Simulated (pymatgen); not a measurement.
# Neutron powder lines of Er

Er is hexagonal, space group P6₃/mmc (No. 194). What is shown is a simulation from the crystal structure: neutrons of 1.909 Å, from 10° to 60°, kinematic theory, a B factor of 0.5 Å². Lines under 0.5 % of the strongest are left out.

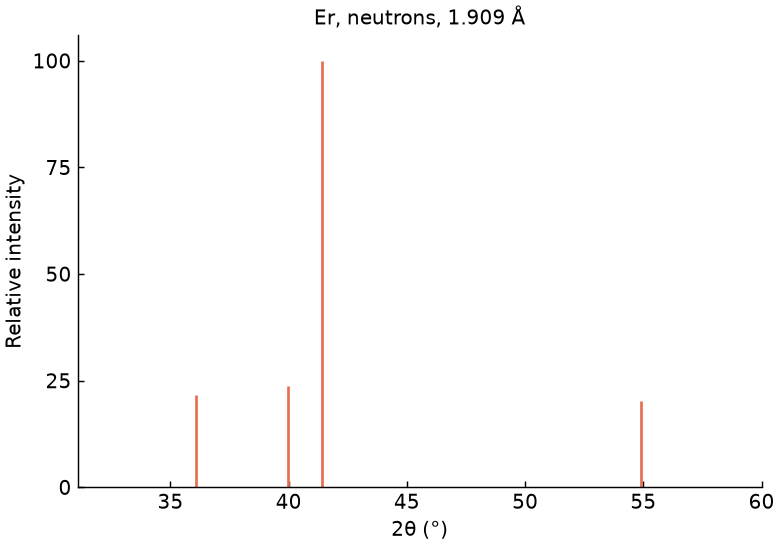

## Questions

1. (100) stands at 36.08° and (002) at 39.96°. What are a and c of this hexagonal cell?
2. Where would the line at 39.96° stand with neutrons of 2.4 Å?
3. What d belongs to the highest line, at 2θ = 41.43°?

## Answers

1. (100) gives a = d√(4(h² + hk + k²)/3) = 3.082 × 1.155 = 3.56 Å; (002) gives c = 2d = 2 × 2.794 = 5.59 Å.
2. The spacing stays at 2.794 Å, so sin θ = 2.4 / (2 × 2.794) = 0.4295 and 2θ = 50.9°.
3. d = λ / (2 sin θ) = 1.9090 / (2 × sin 20.715°) = 2.698 Å; the planes are (101).

Measured cost: 2.2 s on 1 thread of Arm Neoverse N1, shared host (pymatgen, neutron powder pattern, Er).
